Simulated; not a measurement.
# C₂H₈ClPSi: single points with varied inputs

How do the results and run time of C₂H₈ClPSi respond when the settings are drawn wide?

The runs use an electronic-structure code, Gaussian basis; the settings change from run to run.

**1. The molecule**

An earlier PBE0-D4 in a triple-zeta def2 set relaxation fixed the geometry.

SMILES `C[Si](C)(P)Cl`, 13 atoms, charge 0, spin multiplicity 1.

Atoms are counted from 1 here; the program's logs count them from 0.

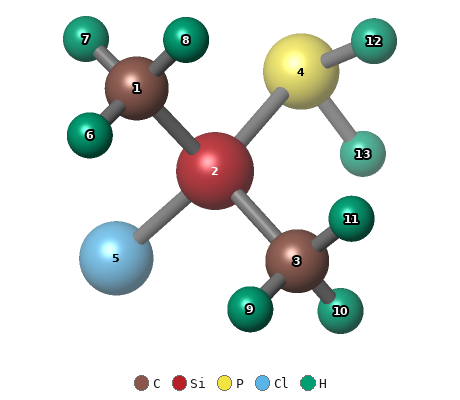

The geometry (carbon brown, silicon red, phosphorus yellow, chlorine blue, hydrogen teal); atoms are numbered from 1 in the order of the file.

Geometry (Å):

```xyz
13
C2H8ClPSi
C    -1.6961    0.2063   -0.5942
Si    0.0959    0.4525   -0.1538
C     1.1173   -1.0566   -0.5376
P     0.2455    1.1570    1.9822
Cl    0.8364    2.0132   -1.3024
H    -1.7965   -0.0619   -1.6487
H    -2.2698    1.1175   -0.4146
H    -2.1300   -0.5979    0.0068
H     1.0334   -1.3144   -1.5966
H     2.1702   -0.8829   -0.3081
H     0.7721   -1.9082    0.0547
H    -0.0129   -0.1439    2.4998
H     1.6550    0.9845    2.0273
```

**2. PBE0/pcseg-2**

Set apart from the defaults: D3(BJ) dispersion.

The input, in.yaml:

```yaml
crystal:
  periodic: [false, false, false]
  atoms:
    - {symbol: C, position_ang: [-1.696077, 0.206322, -0.594153]}
    - {symbol: Si, position_ang: [0.095862, 0.452539, -0.153800]}
    - {symbol: C, position_ang: [1.117303, -1.056553, -0.537574]}
    - {symbol: P, position_ang: [0.245454, 1.157007, 1.982192]}
    - {symbol: Cl, position_ang: [0.836389, 2.013184, -1.302435]}
    - {symbol: H, position_ang: [-1.796486, -0.061874, -1.648747]}
    - {symbol: H, position_ang: [-2.269772, 1.117490, -0.414615]}
    - {symbol: H, position_ang: [-2.129962, -0.597884, 0.006816]}
    - {symbol: H, position_ang: [1.033407, -1.314442, -1.596576]}
    - {symbol: H, position_ang: [2.170188, -0.882890, -0.308137]}
    - {symbol: H, position_ang: [0.772084, -1.908193, 0.054734]}
    - {symbol: H, position_ang: [-0.012883, -0.143912, 2.499778]}
    - {symbol: H, position_ang: [1.654993, 0.984506, 2.027318]}
basis:
  gaussian: {orbitals: pcseg-2}
hamiltonian: {xc: {name: PBE0}, dispersion: d3bj}
output: {forces: true}
```

Run with:

```
> dft run in.yaml --threads 4 --pin off --events-out ev --progress --plain --max-ram 10444MiB
```

Standard output, shortened:

```text
Functional definition: PBE0
  name "PBE0"
  cite "Adamo & Barone, J. Chem. Phys. 110, 6158 (1999) doi:10.1063/1.478522"
  cite "Perdew, Burke & Ernzerhof, Phys. Rev. Lett. 77, 3865 (1996) doi:10.1103/PhysRevLett.77.3865"
  parent pbe
[...]
1595 factors; their error is unknown
[...]
mean field -31884.66342955 eV, -1171.7397688348 hartree, gradient 2.7e-5 eV, S^2 0.000000; 0 other end points of the search recorded, 0 dependent functions left out
[...]
reference -31884.66347048 eV, -1171.7397703388 hartree; 33, 33 occupied and 241, 241 virtual orbitals, 1595 factors
Total energy: -31885.00160263 eV, -1171.7521964663 hartree
Atom 0 at    -1.696077     0.206322    -0.594153 Å, force    -0.010104    -0.004819     0.000376 eV/Å
Atom 1 at     0.095862     0.452539    -0.153800 Å, force    -0.010136    -0.000584    -0.024045 eV/Å
Atom 2 at     1.117303    -1.056553    -0.537574 Å, force     0.008390    -0.012822     0.001989 eV/Å
Atom 3 at     0.245454     1.157007     1.982192 Å, force     0.010692    -0.019606     0.017471 eV/Å
Atom 4 at     0.836389     2.013184    -1.302435 Å, force    -0.003521    -0.012207    -0.002938 eV/Å
Atom 5 at    -1.796486    -0.061874    -1.648747 Å, force     0.002722     0.008754     0.032563 eV/Å
Atom 6 at    -2.269772     1.117490    -0.414615 Å, force     0.016653    -0.027768    -0.005550 eV/Å
Atom 7 at    -2.129962    -0.597884     0.006816 Å, force     0.012388     0.025837    -0.020345 eV/Å
Atom 8 at     1.033407    -1.314442    -1.596576 Å, force     0.002090     0.009136     0.033160 eV/Å
Atom 9 at     2.170188    -0.882890    -0.308137 Å, force    -0.030853    -0.005967    -0.005919 eV/Å
Atom 10 at     0.772084    -1.908193     0.054734 Å, force     0.011094     0.027558    -0.018187 eV/Å
Atom 11 at    -0.012883    -0.143912     2.499778 Å, force    -0.005756     0.004885    -0.006452 eV/Å
Atom 12 at     1.654993     0.984506     2.027318 Å, force    -0.003659     0.007604    -0.002123 eV/Å
Dipole moment:    -0.110614    -0.520923     0.047710 e Å
```

It took 3.3 s on 4 threads of Intel Xeon 6975P-C, shared host; peak memory 0.91 GiB.

Largest force 0.035 eV/Å, dipole 2.57 D.

**3. SPW92/6-31++G****

Options: atoms shaken by 0.08 Å, high accuracy.

The input, in.yaml:

```yaml
crystal:
  periodic: [false, false, false]
  atoms:
    - {symbol: C, position_ang: [-1.709708, 0.230973, -0.582475]}
    - {symbol: Si, position_ang: [0.028753, 0.446833, -0.064687]}
    - {symbol: C, position_ang: [1.071529, -1.049500, -0.583352]}
    - {symbol: P, position_ang: [0.255327, 1.038107, 1.990779]}
    - {symbol: Cl, position_ang: [0.813304, 1.989131, -1.269720]}
    - {symbol: H, position_ang: [-1.813347, -0.163716, -1.755356]}
    - {symbol: H, position_ang: [-2.289749, 1.006470, -0.414682]}
    - {symbol: H, position_ang: [-2.062458, -0.684203, -0.125266]}
    - {symbol: H, position_ang: [0.979975, -1.197007, -1.640421]}
    - {symbol: H, position_ang: [2.250985, -0.709950, -0.342499]}
    - {symbol: H, position_ang: [0.840639, -1.915953, 0.166734]}
    - {symbol: H, position_ang: [-0.061108, -0.079475, 2.418830]}
    - {symbol: H, position_ang: [1.662905, 0.915868, 1.872029]}
basis:
  gaussian: {orbitals: "6-31++G**"}
hamiltonian: {xc: {name: SPW92}}
accuracy: high
output: {forces: true}
```

Launched as before.

Standard output, shortened:

```text
Functional definition: SPW92
  name "SPW92"
  cite "Dirac, Proc. Camb. Phil. Soc. 26, 376 (1930) doi:10.1017/S0305004100016108"
  cite "Slater, Phys. Rev. 81, 385 (1951) doi:10.1103/PhysRev.81.385"
  cite "Perdew & Wang, Phys. Rev. B 45, 13244 (1992) doi:10.1103/PhysRevB.45.13244"
[...]
3342 factors; integrals over basis functions are off by at most 4.2e-9 eV
[...]
mean field -31765.31737723 eV, -1167.3538823078 hartree, gradient 2.6e-8 eV, S^2 0.000000; 0 other end points of the search recorded, 0 dependent functions left out
[...]
reference -31765.31738485 eV, -1167.3538825879 hartree; 33, 33 occupied and 122, 122 virtual orbitals, 3342 factors
Total energy: -31765.31738485 eV, -1167.3538825879 hartree
Atom 0 at    -1.709708     0.230973    -0.582475 Å, force     2.739611    -5.301502    -3.991249 eV/Å
[...]
Atom 3 at     0.255327     1.038107     1.990779 Å, force     1.071129     6.640202    -1.215450 eV/Å
Atom 4 at     0.813304     1.989131    -1.269720 Å, force    -0.058218    -0.010103     0.254715 eV/Å
Atom 5 at    -1.813347    -0.163716    -1.755356 Å, force     0.520813     1.429593     2.508869 eV/Å
Atom 6 at    -2.289749     1.006470    -0.414682 Å, force    -3.409232     4.199787     0.855349 eV/Å
Atom 7 at    -2.062458    -0.684203    -0.125266 Å, force    -0.556189    -0.474153     0.868580 eV/Å
Atom 8 at     0.979975    -1.197007    -1.640421 Å, force    -0.145620    -0.687154    -0.962261 eV/Å
Atom 9 at     2.250985    -0.709950    -0.342499 Å, force    -2.801811    -0.902371    -0.647902 eV/Å
Atom 10 at     0.840639    -1.915953     0.166734 Å, force     0.334325     0.911169    -1.586737 eV/Å
Atom 11 at    -0.061108    -0.079475     2.418830 Å, force    -1.225373    -5.932398     2.298939 eV/Å
Atom 12 at     1.662905     0.915868     1.872029 Å, force     0.314259    -0.345015     0.230957 eV/Å
Dipole moment:    -0.170624    -0.592246     0.198220 e Å
```

It took 4.2 s on 4 threads of Intel Xeon 6975P-C, shared host; peak memory 0.66 GiB.

Largest force 7.179 eV/Å, dipole 3.11 D.

**4. B2GP-PLYP/x2c-TZVPPall**

The input, in.yaml:

```yaml
crystal:
  periodic: [false, false, false]
  atoms:
    - {symbol: C, position_ang: [-1.696077, 0.206322, -0.594153]}
    - {symbol: Si, position_ang: [0.095862, 0.452539, -0.153800]}
    - {symbol: C, position_ang: [1.117303, -1.056553, -0.537574]}
    - {symbol: P, position_ang: [0.245454, 1.157007, 1.982192]}
    - {symbol: Cl, position_ang: [0.836389, 2.013184, -1.302435]}
    - {symbol: H, position_ang: [-1.796486, -0.061874, -1.648747]}
    - {symbol: H, position_ang: [-2.269772, 1.117490, -0.414615]}
    - {symbol: H, position_ang: [-2.129962, -0.597884, 0.006816]}
    - {symbol: H, position_ang: [1.033407, -1.314442, -1.596576]}
    - {symbol: H, position_ang: [2.170188, -0.882890, -0.308137]}
    - {symbol: H, position_ang: [0.772084, -1.908193, 0.054734]}
    - {symbol: H, position_ang: [-0.012883, -0.143912, 2.499778]}
    - {symbol: H, position_ang: [1.654993, 0.984506, 2.027318]}
basis:
  gaussian: {orbitals: x2c-TZVPPall}
hamiltonian: {xc: {name: B2GP-PLYP}}
output: {forces: true}
```

Same command.

Standard output, shortened:

```text
Functional definition: B2GP-PLYP
  name "B2GP-PLYP"
  cite "Karton, Tarnopolsky, Lamère, Schatz & Martin, J. Phys. Chem. A 112, 12868 (2008) doi:10.1021/jp801805p"
  cite "Becke, Phys. Rev. A 38, 3098 (1988) doi:10.1103/PhysRevA.38.3098"
  cite "Lee, Yang & Parr, Phys. Rev. B 37, 785 (1988) doi:10.1103/PhysRevB.37.785"
[...]
1717 factors; integrals over basis functions are off by at most 1.1e-3 eV
[...]
mean field -31950.28939665 eV, -1174.1514786429 hartree, gradient 3.3e-6 eV, S^2 0.000000; 0 other end points of the search recorded, 0 dependent functions left out
17 core orbitals not correlated: weight in the atoms' cores, before any rotation towards them, 1.000 or more for the frozen orbitals, at most 0.000 for the correlated occupied ones
reference -31950.28954660 eV, -1174.1514841533 hartree; 16, 16 occupied and 267, 267 virtual orbitals, 1717 factors
[...]
Atom 3 at     0.245454     1.157007     1.982192 Å, force     0.171144    -0.216174     0.113475 eV/Å
Atom 4 at     0.836389     2.013184    -1.302435 Å, force     0.017935     0.038011    -0.042018 eV/Å
Atom 5 at    -1.796486    -0.061874    -1.648747 Å, force     0.002076     0.037053     0.147142 eV/Å
Atom 6 at    -2.269772     1.117490    -0.414615 Å, force     0.072438    -0.129819    -0.029451 eV/Å
Atom 7 at    -2.129962    -0.597884     0.006816 Å, force     0.047891     0.109119    -0.087837 eV/Å
Atom 8 at     1.033407    -1.314442    -1.596576 Å, force     0.017858     0.028073     0.149006 eV/Å
Atom 9 at     2.170188    -0.882890    -0.308137 Å, force    -0.144535    -0.030324    -0.034803 eV/Å
Atom 10 at     0.772084    -1.908193     0.054734 Å, force     0.055273     0.107568    -0.086979 eV/Å
Atom 11 at    -0.012883    -0.143912     2.499778 Å, force     0.015380     0.173083    -0.049523 eV/Å
Atom 12 at     1.654993     0.984506     2.027318 Å, force    -0.178842     0.042824    -0.000209 eV/Å
Dipole moment:    -0.106191    -0.459006     0.034142 e Å
```

Run time: 12 s. Hardware: 4 threads of Intel Xeon 6975P-C, shared host; peak memory 1.1 GiB.

Largest force 0.298 eV/Å, dipole 2.27 D.

**5. B3LYP5/STO-3G**

Changes to in.yaml since step 4:

```diff
@@ -17,4 +17,3 @@
 basis:
-  gaussian: {orbitals: x2c-TZVPPall}
-hamiltonian: {xc: {name: B2GP-PLYP}}
-output: {forces: true}
+  gaussian: {orbitals: STO-3G}
+hamiltonian: {xc: {name: B3LYP5}}
```

Launched as before.

Standard output, shortened:

```text
Functional definition: B3LYP5
  name "B3LYP5"
  cite "Stephens, Devlin, Chabalowski & Frisch, J. Phys. Chem. 98, 11623 (1994) doi:10.1021/j100096a001"
  cite "Becke, Phys. Rev. A 38, 3098 (1988) doi:10.1103/PhysRevA.38.3098"
  cite "Lee, Yang & Parr, Phys. Rev. B 37, 785 (1988) doi:10.1103/PhysRevB.37.785"
  cite "Vosko, Wilk & Nusair, Can. J. Phys. 58, 1200 (1980) doi:10.1139/p80-159"
[...]
547 factors; integrals over basis functions are off by at most 3.0e-5 eV
[...]
mean field -31531.21601713 eV, -1158.7508160037 hartree, gradient 3.2e-5 eV, S^2 0.000000; 0 other end points of the search recorded, 0 dependent functions left out
reference -31531.21623682 eV, -1158.7508240771 hartree; 33, 33 occupied and 12, 12 virtual orbitals, 547 factors
Total energy: -31531.21623682 eV, -1158.7508240771 hartree
```

It took 0.35 s on 4 threads of Intel Xeon 6975P-C, shared host.

**6. wB97M-V/6-31++G****

Options: the search for lower states set to full.

Changes to in.yaml since step 5:

```diff
@@ -17,3 +17,5 @@
 basis:
-  gaussian: {orbitals: STO-3G}
-hamiltonian: {xc: {name: B3LYP5}}
+  gaussian: {orbitals: "6-31++G**"}
+hamiltonian: {xc: {name: wB97M-V}}
+scf: {lower_state_search: full}
+output: {forces: true}
```

The command is unchanged.

Standard output, shortened:

```text
Functional definition: wB97M-V
  name "wB97M-V"
  cite "Mardirossian & Head-Gordon, J. Chem. Phys. 144, 214110 (2016) doi:10.1063/1.4952647"
  cite "Becke, J. Chem. Phys. 107, 8554 (1997) doi:10.1063/1.475007"
  cite "Vydrov & Van Voorhis, J. Chem. Phys. 133, 244103 (2010) doi:10.1063/1.3521275"
  # Of w^i u^j: cxij and so on, Table III.
[...]
  gx(w, u) = 1 - cx + cx01*u + cx10*w
  gss(w, u) = css00 + css04*u^4 + css10*w + css20*w^2 + css43*w^4*u^3
  gos(w, u) = cos00 + cos10*w + (cos20 + cos21*u)*w^2 + (cos60 + cos61*u)*w^6
[...]
      + integral(e_c_pw_mod_opposite_spin*gos(b97_w_opposite, b97_u_opposite)) + vv10(b, c)
1376 factors; integrals over basis functions are off by at most 1.3e-3 eV
413 factors; integrals over basis functions are off by at most 1.7e-5 eV
[...]
Atom 3 at     0.245454     1.157007     1.982192 Å, force     0.040423    -0.051536     0.040196 eV/Å
Atom 4 at     0.836389     2.013184    -1.302435 Å, force     0.100558     0.206455    -0.186316 eV/Å
Atom 5 at    -1.796486    -0.061874    -1.648747 Å, force    -0.028520    -0.018648    -0.070785 eV/Å
Atom 6 at    -2.269772     1.117490    -0.414615 Å, force    -0.060404     0.058000     0.001597 eV/Å
Atom 7 at    -2.129962    -0.597884     0.006816 Å, force    -0.048429    -0.057301     0.031423 eV/Å
Atom 8 at     1.033407    -1.314442    -1.596576 Å, force     0.005037    -0.029693    -0.067333 eV/Å
Atom 9 at     2.170188    -0.882890    -0.308137 Å, force     0.088273    -0.008467     0.008101 eV/Å
Atom 10 at     0.772084    -1.908193     0.054734 Å, force    -0.015356    -0.071203     0.036372 eV/Å
Atom 11 at    -0.012883    -0.143912     2.499778 Å, force    -0.013631     0.010205     0.009339 eV/Å
Atom 12 at     1.654993     0.984506     2.027318 Å, force    -0.006572     0.022581     0.013475 eV/Å
Dipole moment:    -0.119985    -0.552549     0.066413 e Å
```

Wall time 5.5 s (4 threads of Intel Xeon 6975P-C, shared host); peak memory 0.61 GiB.

Largest force 0.296 eV/Å, dipole 2.73 D.

[end of part 1 of 2]
